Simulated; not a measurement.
# Preparing AlClO (Pmmn) as a host crystal, part 3 of 3

Aim: the runs on the perfect crystal AlClO (Pmmn) that a defect calculation needs first.

Plane-wave PAW DFT, PBEsol; single point of the host's primitive cell on a dense mesh (the session's first sound run).

So far: Starting point; Primitive cell on a dense mesh; Self-consistent run; Defect free supercell relaxed from its symmetric sites.

**5. Defect free supercell relaxed from displaced atoms**

This step: plane-wave PAW DFT, PBEsol; relaxation of the defect-free supercell from random displacements, a test of the host's stability.

The input, pristine.rattled/input.yaml:

```yaml
crystal:
  lattice:
    - [15.6942561156, 0.0, 0.0]
    - [6.2777024463, 14.5514682363, 0.0]
    - [0.0, 0.0, 16.574953989]
  atoms:
    - { symbol: Al, position: [0.0, 0.25, 0.4503539828] }
    - { symbol: Al, position: [0.1, 0.0, 0.4503539828] }
    - { symbol: Al, position: [0.05, 0.375, 0.0496460172] }
    - { symbol: Al, position: [0.15, 0.125, 0.0496460172] }
    - { symbol: Cl, position: [0.0, 0.0, 0.3491807591] }
    - { symbol: Cl, position: [0.1, 0.25, 0.3491807591] }
    - { symbol: Cl, position: [0.05, 0.125, 0.1508192409] }
    - { symbol: Cl, position: [0.15, 0.375, 0.1508192409] }
    - { symbol: O, position: [0.05, 0.125, 0.4766156332] }
    - { symbol: O, position: [0.15, 0.375, 0.4766156332] }
    - { symbol: O, position: [0.0, 0.0, 0.0233843668] }
    - { symbol: O, position: [0.1, 0.25, 0.0233843668] }
    - { symbol: Al, position: [0.0, 0.25, 0.9503539828] }
    - { symbol: Al, position: [0.1, 0.0, 0.9503539828] }
    - { symbol: Al, position: [0.05, 0.375, 0.5496460172] }
    - { symbol: Al, position: [0.15, 0.125, 0.5496460172] }
    - { symbol: Cl, position: [0.0, 0.0, 0.8491807591] }
    - { symbol: Cl, position: [0.1, 0.25, 0.8491807591] }
    - { symbol: Cl, position: [0.05, 0.125, 0.6508192409] }
    - { symbol: Cl, position: [0.15, 0.375, 0.6508192409] }
    - { symbol: O, position: [0.05, 0.125, 0.9766156332] }
    - { symbol: O, position: [0.15, 0.375, 0.9766156332] }
    - { symbol: O, position: [0.0, 0.0, 0.5233843668] }
    - { symbol: O, position: [0.1, 0.25, 0.5233843668] }
    - { symbol: Al, position: [0.0, 0.75, 0.4503539828] }
    - { symbol: Al, position: [0.1, 0.5, 0.4503539828] }
    - { symbol: Al, position: [0.05, 0.875, 0.0496460172] }
    - { symbol: Al, position: [0.15, 0.625, 0.0496460172] }
    - { symbol: Cl, position: [0.0, 0.5, 0.3491807591] }
    - { symbol: Cl, position: [0.1, 0.75, 0.3491807591] }
[... 204 atom lines left out ...]
    - { symbol: Cl, position: [0.85, 0.625, 0.6508192409] }
    - { symbol: Cl, position: [0.95, 0.875, 0.6508192409] }
    - { symbol: O, position: [0.85, 0.625, 0.9766156332] }
    - { symbol: O, position: [0.95, 0.875, 0.9766156332] }
    - { symbol: O, position: [0.8, 0.5, 0.5233843668] }
    - { symbol: O, position: [0.9, 0.75, 0.5233843668] }
basis:
  ecutwfc: 420
  xc_grid: 2
hamiltonian:
  xc: pbesol
kpoints:
  mp_grid: { grid: [1, 1, 1] }
scf:
  occupations: { method: fermi_dirac, width: 0.01 }
  max_iter: 80
output:
  forces: true
relax:
  f_tol: 0.01
  max_steps: 120
  random_displacement: { amplitude: 0.08, seed: 57 }
checkpoint:
  write: "../pristine.rattled.run"
  compress: false
  write_wavefunctions: false
  write_every: 100000
```

Command:

```console
> dft run input.yaml --threads 4 --pin off --max-ram 15073MiB --backend cpu --events-out ev --progress --plain --runs-dir out
```

Numbers of over 12 decimals in the logs are rounded to 6 here.

What it wrote:

```text
[...]
Crystal: 240 atoms, lattice volume = 3785.296 Å³
Basis set: ecut = 420 eV, 73975 PW (Γ), exchange–correlation on 216×216×240 points (8 copies of the dense FFT grid, shifted against one another)
Bands: 880, of which v1, the nominal top of the filled ones, is band 640 counted from 1 (639 counted from 0)
Symmetry: 1 space group operations
k-points: 1
[...]
SCF iter   1: F=—  HF=-172058.063953 eV  |F-HF|=—  |Δ(HF+E_count)|=         —  Δρ=9.14e-3  dr2=2.73e0  ethr=1.77e-3  ⟨swp⟩=8.0  Hψ=4297  notcnv=0  defer=104
[...]
SCF iter   8: F=-172057.254830 eV  HF=-172057.254830 eV  |F-HF|=2.46e-7  |Δ(HF+E_count)|=   3.82e-6  Δρ=5.69e-6  dr2=1.04e-6  ethr=1.95e-10  ⟨swp⟩=4.0  Hψ=2696  notcnv=0
SCF 1 converged in 8 iterations: F = -172057.254830 eV  dr2 = 1.04e-6
[...]
relax step   1: F+E_penalty+E_count = -172057.25482955 eV  Δ(F+E_penalty+E_count) = +0.000e0 eV  max|allowed force component| = 3.771e0 eV/Å  Δτ_max = 0.0000 Å  (8 SCF iters, dr2 threshold 2.50e-6 eV, accepted)
[... the SCF cycles and remarks between the steps are left out from here to the last step ...]
relax step   2: F+E_penalty+E_count = -172064.49595250 eV  Δ(F+E_penalty+E_count) = -7.241e0 eV  max|allowed force component| = 2.039e0 eV/Å  Δτ_max = 0.1180 Å  (7 SCF iters, dr2 threshold 1.00e-4 eV, accepted)
relax step   3: F+E_penalty+E_count = -172067.76166903 eV  Δ(F+E_penalty+E_count) = -3.266e0 eV  max|allowed force component| = 8.356e-2 eV/Å  Δτ_max = 0.0949 Å  (7 SCF iters, dr2 threshold 1.00e-4 eV, accepted)
relax step   4: F+E_penalty+E_count = -172067.77117830 eV  Δ(F+E_penalty+E_count) = -9.509e-3 eV  max|allowed force component| = 2.934e-2 eV/Å  Δτ_max = 0.0085 Å  (6 SCF iters, dr2 threshold 4.36e-7 eV, accepted)
SCF iter   1: F=—  HF=-172067.777128 eV  |F-HF|=—  |Δ(HF+E_count)|=         —  Δρ=2.92e-4  dr2=2.50e-3  ethr=2.29e-6  ⟨swp⟩=3.0  Hψ=1672  notcnv=0  defer=233
[...]
SCF iter   7: F=-172067.773710 eV  HF=-172067.773710 eV  |F-HF|=3.84e-9  |Δ(HF+E_count)|=   1.46e-9  Δρ=5.55e-7  dr2=1.35e-8  ethr=7.81e-12  ⟨swp⟩=4.0  Hψ=2348  notcnv=0
SCF 5 converged in 7 iterations: F = -172067.773710 eV  dr2 = 1.35e-8
relax step   5: F+E_penalty+E_count = -172067.77371021 eV  Δ(F+E_penalty+E_count) = -2.532e-3 eV  max|allowed force component| = 2.372e-3 eV/Å  Δτ_max = 0.0092 Å  (7 SCF iters, accepted)
SCF converged after 7 iterations
Free energy (F): -172067.773710 eV
[...]
Internal energy: -172067.773710 eV  (E = F + TS)
E sigma→0 (E₀):  -172067.773710 eV
Fermi energy:    5.887669 eV
[...]
--- Forces (eV/Å), atoms counted from 1 ---
  atom   1  Al     0.00094308    -0.00051337    -0.00001936
  atom   2  Al    -0.00047604    -0.00055594    -0.00028980
  atom   3  Al    -0.00032886     0.00030524    -0.00050148
  atom   4  Al    -0.00013257     0.00066693    -0.00052172
  atom   5  Cl     0.00008112     0.00017928     0.00015651
  atom   6  Cl     0.00008743     0.00027343     0.00044257
  atom   7  Cl    -0.00003840     0.00016737     0.00016767
  atom   8  Cl     0.00045822    -0.00039047    -0.00052911
  atom   9  O      0.00004759     0.00060469     0.00067308
  atom  10  O     -0.00020963    -0.00078730    -0.00017485
  atom  11  O     -0.00061134    -0.00018464    -0.00090578
  atom  12  O      0.00015786    -0.00116417     0.00065769
  atom  13  Al    -0.00017474    -0.00016262    -0.00225214
  atom  14  Al     0.00062745     0.00002351     0.00106947
  atom  15  Al     0.00038752     0.00121462    -0.00007518
  atom  16  Al    -0.00065370    -0.00042865    -0.00047944
  atom  17  Cl    -0.00008513    -0.00081222    -0.00059519
  atom  18  Cl    -0.00002375    -0.00018400     0.00019248
  atom  19  Cl     0.00001631    -0.00040758     0.00000389
  atom  20  Cl    -0.00035373    -0.00006797    -0.00032660
  atom  21  O     -0.00008520    -0.00011267    -0.00028046
  atom  22  O     -0.00024232     0.00026423    -0.00026119
  atom  23  O     -0.00088037     0.00036775     0.00008585
  atom  24  O      0.00011830    -0.00053113     0.00068147
  atom  25  Al     0.00077904     0.00002647    -0.00019808
  atom  26  Al     0.00007611     0.00112339    -0.00145284
  atom  27  Al    -0.00048912     0.00015269     0.00053473
  atom  28  Al    -0.00093667     0.00085545     0.00008472
  atom  29  Cl    -0.00025707    -0.00049706     0.00010106
  atom  30  Cl    -0.00023141     0.00030372     0.00013045
  atom  31  Cl     0.00002488    -0.00030975    -0.00021871
  atom  32  Cl     0.00009809    -0.00004457    -0.00029589
  atom  33  O      0.00016795    -0.00002926     0.00078859
  atom  34  O      0.00019127    -0.00013680     0.00100570
  atom  35  O      0.00011549     0.00067294     0.00045146
  atom  36  O      0.00079266    -0.00016339    -0.00031788
  atom  37  Al     0.00007006     0.00035475     0.00145407
  atom  38  Al    -0.00131993    -0.00046763     0.00076631
  atom  39  Al     0.00023245    -0.00001589    -0.00141568
  atom  40  Al     0.00031978     0.00101977    -0.00155192
[...]
atom 229  Al     0.00061318     0.00011919     0.00035925
  atom 230  Al     0.00025392     0.00040805    -0.00031764
  atom 231  Al    -0.00080300     0.00024589     0.00047576
  atom 232  Al    -0.00039512     0.00075355    -0.00213141
  atom 233  Cl     0.00001201    -0.00019376    -0.00034418
  atom 234  Cl    -0.00051744     0.00002261     0.00034704
  atom 235  Cl    -0.00017207     0.00004984    -0.00049787
  atom 236  Cl    -0.00015990    -0.00019885     0.00029004
  atom 237  O     -0.00094382    -0.00037081     0.00115088
  atom 238  O     -0.00041026     0.00039896    -0.00034723
  atom 239  O     -0.00056521    -0.00043702     0.00027433
  atom 240  O     -0.00028119    -0.00075574    -0.00054296
  max |Σ_I F_I| component: 8.25e-5 eV/Å
--- Relaxed structure (5 steps of the walk, 5 accepted, 0 SCFs on fresh bases) ---
  F+E_penalty+E_count = -172067.77371021 eV   max|allowed force component| = 2.372e-3 eV/Å
  atoms:
    - { symbol: Al, position: [4.4839095637530524e-5, 0.249955, 0.450494] }
    - { symbol: Al, position: [0.100061, -5.952029582560347e-5, 0.450485] }
    - { symbol: Al, position: [0.050012, 0.374845, 0.049584] }
    - { symbol: Al, position: [0.150006, 0.124827, 0.049564] }
    - { symbol: Cl, position: [6.910759412270645e-5, -7.757355857333641e-5, 0.349315] }
    - { symbol: Cl, position: [0.100044, 0.249966, 0.349322] }
    - { symbol: Cl, position: [0.050018, 0.124811, 0.150726] }
[...]
- { symbol: Cl, position: [0.049999, 0.624870, 0.150709] }
    - { symbol: Cl, position: [0.150008, 0.874829, 0.150693] }
    - { symbol: O, position: [0.050063, 0.624940, 0.476822] }
    - { symbol: O, position: [0.150058, 0.874940, 0.476760] }
    - { symbol: O, position: [9.429534616689494e-6, 0.499842, 0.023306] }
    - { symbol: O, position: [0.100008, 0.749837, 0.023267] }
    - { symbol: Al, position: [8.844991291390158e-6, 0.749838, 0.950225] }
    - { symbol: Al, position: [0.100019, 0.499837, 0.950261] }
    - { symbol: Al, position: [0.050054, 0.874958, 0.549809] }
    - { symbol: Al, position: [0.150061, 0.624944, 0.549871] }
    - { symbol: Cl, position: [2.6679203301627208e-5, 0.499815, 0.849099] }
    - { symbol: Cl, position: [0.100009, 0.749837, 0.849060] }
    - { symbol: Cl, position: [0.050053, 0.624962, 0.651032] }
    - { symbol: Cl, position: [0.150039, 0.874997, 0.650972] }
    - { symbol: O, position: [0.050008, 0.624842, 0.976496] }
    - { symbol: O, position: [0.150000, 0.874838, 0.976476] }
    - { symbol: O, position: [6.391312100864632e-5, 0.499939, 0.523606] }
    - { symbol: O, position: [0.100058, 0.749948, 0.523591] }
    - { symbol: Al, position: [0.200055, 0.249950, 0.450481] }
    - { symbol: Al, position: [0.300066, -6.373012667496083e-5, 0.450485] }
    - { symbol: Al, position: [0.250007, 0.374846, 0.049570] }
    - { symbol: Al, position: [0.350002, 0.124832, 0.049568] }
    - { symbol: Cl, position: [0.200066, -8.286419752327958e-5, 0.349315] }
    - { symbol: Cl, position: [0.300032, 0.250008, 0.349317] }
    - { symbol: Cl, position: [0.250008, 0.124825, 0.150728] }
    - { symbol: Cl, position: [0.350001, 0.374856, 0.150744] }
    - { symbol: O, position: [0.250055, 0.124940, 0.476719] }
    - { symbol: O, position: [0.350059, 0.374946, 0.476793] }
    - { symbol: O, position: [0.200006, -0.000169, 0.023282] }
    - { symbol: O, position: [0.300004, 0.249835, 0.023330] }
    - { symbol: Al, position: [0.200001, 0.249838, 0.950285] }
    - { symbol: Al, position: [0.299993, -0.000158, 0.950244] }
    - { symbol: Al, position: [0.250064, 0.374920, 0.549822] }
    - { symbol: Al, position: [0.350058, 0.124942, 0.549761] }
    - { symbol: Cl, position: [0.200000, -0.000158, 0.849075] }
    - { symbol: Cl, position: [0.299997, 0.249856, 0.849127] }
    - { symbol: Cl, position: [0.250066, 0.124924, 0.650930] }
    - { symbol: Cl, position: [0.350091, 0.374858, 0.650995] }
    - { symbol: O, position: [0.249995, 0.124839, 0.976520] }
    - { symbol: O, position: [0.350006, 0.374837, 0.976542] }
    - { symbol: O, position: [0.200050, -5.224241844445929e-5, 0.523521] }
    - { symbol: O, position: [0.300059, 0.249933, 0.523520] }
    - { symbol: Al, position: [0.200064, 0.749935, 0.450548] }
    - { symbol: Al, position: [0.300055, 0.499951, 0.450567] }
    - { symbol: Al, position: [0.250002, 0.874832, 0.049525] }
    - { symbol: Al, position: [0.350009, 0.624843, 0.049542] }
    - { symbol: Cl, position: [0.200057, 0.499962, 0.349397] }
    - { symbol: Cl, position: [0.300072, 0.749901, 0.349384] }
    - { symbol: Cl, position: [0.249995, 0.624869, 0.150709] }
    - { symbol: Cl, position: [0.349994, 0.874845, 0.150695] }
    - { symbol: O, position: [0.250064, 0.624948, 0.476830] }
    - { symbol: O, position: [0.350059, 0.874944, 0.476761] }
    - { symbol: O, position: [0.200004, 0.499848, 0.023307] }
    - { symbol: O, position: [0.300001, 0.749844, 0.023272] }
    - { symbol: Al, position: [0.200017, 0.749830, 0.950218] }
    - { symbol: Al, position: [0.300023, 0.499830, 0.950252] }
    - { symbol: Al, position: [0.250052, 0.874961, 0.549811] }
    - { symbol: Al, position: [0.350059, 0.624953, 0.549856] }
    - { symbol: Cl, position: [0.200030, 0.499805, 0.849096] }
    - { symbol: Cl, position: [0.300027, 0.749813, 0.849058] }
    - { symbol: Cl, position: [0.250057, 0.624952, 0.651032] }
    - { symbol: Cl, position: [0.350041, 0.874999, 0.650964] }
    - { symbol: O, position: [0.250014, 0.624835, 0.976494] }
    - { symbol: O, position: [0.350003, 0.874839, 0.976483] }
    - { symbol: O, position: [0.200065, 0.499941, 0.523607] }
    - { symbol: O, position: [0.300056, 0.749954, 0.523591] }
    - { symbol: Al, position: [0.400056, 0.249952, 0.450484] }
    - { symbol: Al, position: [0.500066, -6.544025916003028e-5, 0.450465] }
    - { symbol: Al, position: [0.450008, 0.374841, 0.049570] }
    - { symbol: Al, position: [0.549996, 0.124831, 0.049566] }
    - { symbol: Cl, position: [0.400057, -5.134605483852607e-5, 0.349302] }
    - { symbol: Cl, position: [0.500038, 0.250003, 0.349331] }
    - { symbol: Cl, position: [0.450020, 0.124797, 0.150734] }
    - { symbol: Cl, position: [0.550004, 0.374852, 0.150740] }
    - { symbol: O, position: [0.450063, 0.124947, 0.476714] }
    - { symbol: O, position: [0.550060, 0.374951, 0.476797] }
    - { symbol: O, position: [0.399997, -0.000163, 0.023297] }
    - { symbol: O, position: [0.500006, 0.249837, 0.023320] }
    - { symbol: Al, position: [0.400005, 0.249839, 0.950284] }
    - { symbol: Al, position: [0.499992, -0.000155, 0.950264] }
    - { symbol: Al, position: [0.450059, 0.374927, 0.549828] }
    - { symbol: Al, position: [0.550059, 0.124937, 0.549763] }
    - { symbol: Cl, position: [0.399992, -0.000129, 0.849091] }
    - { symbol: Cl, position: [0.500005, 0.249828, 0.849117] }
    - { symbol: Cl, position: [0.450059, 0.124937, 0.650923] }
    - { symbol: Cl, position: [0.550083, 0.374886, 0.650999] }
    - { symbol: O, position: [0.450001, 0.124840, 0.976532] }
    - { symbol: O, position: [0.550012, 0.374832, 0.976538] }
    - { symbol: O, position: [0.400062, -5.1957093677383915e-5, 0.523508] }
    - { symbol: O, position: [0.500067, 0.249937, 0.523535] }
[...]
- { symbol: Al, position: [0.800000, 0.249842, 0.950280] }
    - { symbol: Al, position: [0.899997, -0.000157, 0.950237] }
    - { symbol: Al, position: [0.850057, 0.374935, 0.549831] }
    - { symbol: Al, position: [0.950053, 0.124944, 0.549780] }
    - { symbol: Cl, position: [0.799992, -0.000149, 0.849082] }
    - { symbol: Cl, position: [0.899987, 0.249867, 0.849115] }
    - { symbol: Cl, position: [0.850057, 0.124926, 0.650941] }
    - { symbol: Cl, position: [0.950086, 0.374881, 0.650989] }
    - { symbol: O, position: [0.850000, 0.124836, 0.976520] }
    - { symbol: O, position: [0.950004, 0.374839, 0.976545] }
    - { symbol: O, position: [0.800064, -5.676275063719606e-5, 0.523512] }
    - { symbol: O, position: [0.900060, 0.249941, 0.523540] }
    - { symbol: Al, position: [0.800073, 0.749930, 0.450528] }
    - { symbol: Al, position: [0.900057, 0.499948, 0.450563] }
    - { symbol: Al, position: [0.850002, 0.874834, 0.049539] }
    - { symbol: Al, position: [0.950010, 0.624851, 0.049545] }
    - { symbol: Cl, position: [0.800058, 0.499940, 0.349394] }
    - { symbol: Cl, position: [0.900079, 0.749913, 0.349367] }
    - { symbol: Cl, position: [0.850003, 0.624861, 0.150713] }
    - { symbol: Cl, position: [0.950019, 0.874818, 0.150694] }
    - { symbol: O, position: [0.850064, 0.624944, 0.476818] }
    - { symbol: O, position: [0.950068, 0.874939, 0.476751] }
    - { symbol: O, position: [0.800010, 0.499841, 0.023315] }
    - { symbol: O, position: [0.900007, 0.749844, 0.023275] }
    - { symbol: Al, position: [0.800006, 0.749839, 0.950241] }
    - { symbol: Al, position: [0.900017, 0.499832, 0.950271] }
    - { symbol: Al, position: [0.850063, 0.874956, 0.549791] }
    - { symbol: Al, position: [0.950065, 0.624944, 0.549869] }
    - { symbol: Cl, position: [0.800014, 0.499837, 0.849113] }
    - { symbol: Cl, position: [0.900010, 0.749835, 0.849068] }
    - { symbol: Cl, position: [0.850062, 0.624949, 0.651026] }
    - { symbol: Cl, position: [0.950041, 0.874986, 0.650964] }
    - { symbol: O, position: [0.850013, 0.624840, 0.976501] }
    - { symbol: O, position: [0.950010, 0.874840, 0.976484] }
    - { symbol: O, position: [0.800063, 0.499945, 0.523602] }
    - { symbol: O, position: [0.900063, 0.749949, 0.523583] }
```

Elapsed: 6.5 min, on 4 threads of Arm Neoverse V2, shared host; peak memory 6.7 GiB; 26 min of CPU time.

Step by step:

| step | energy less that of the first step (eV) | largest force component (eV/Å) |
| --- | --- | --- |
| 1 | 0.0000 | 3.7714 |
| 2 | -7.2411 | 2.0393 |
| 3 | -10.5068 | 0.0836 |
| 4 | -10.5163 | 0.0293 |
| 5 | -10.5189 | 0.0024 |

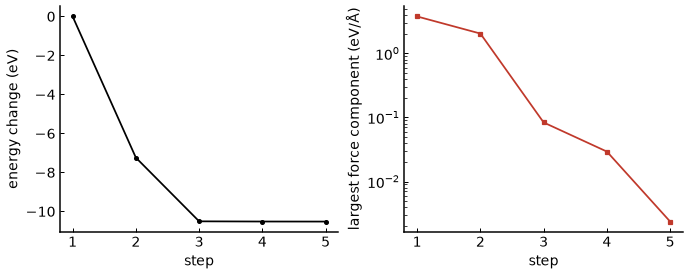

Energy and largest force along the relaxation.

The relaxation ends 44 meV an atom lower than the displaced start, with a largest force component of 0.0024 eV/Å.

**6. What came out**

```
supercell relaxed in its symmetry less the displaced and relaxed one : 0.000 eV
energy an atom at the zone centre alone less that on the dense mesh  : 0.001 eV
```

Step 5: The energy fell by 10.519 eV from the randomly displaced start; the atoms end within 0.005 Å of the sites as typed. The displaced cell ends within 0.01 eV of the symmetric one relaxed in its symmetry, so no lower structure shows in this supercell. All at zero temperature.

[Logs are printed without paths, hosts, clocks, repeated set-up lines and the standing remarks that a program may print on its own settings, such as how far it seeks lower states.]

[Hosts, paths, dates, database ids (printed as entryN), source tags and the programs' standing remarks are cut or masked in the printed files.]

[Runs of the host that timed out are not shown.]

[For some hosts the program warned that the k-mesh of the response run may be too coarse for force constants and the static dielectric constant; such warnings are not always shown.]
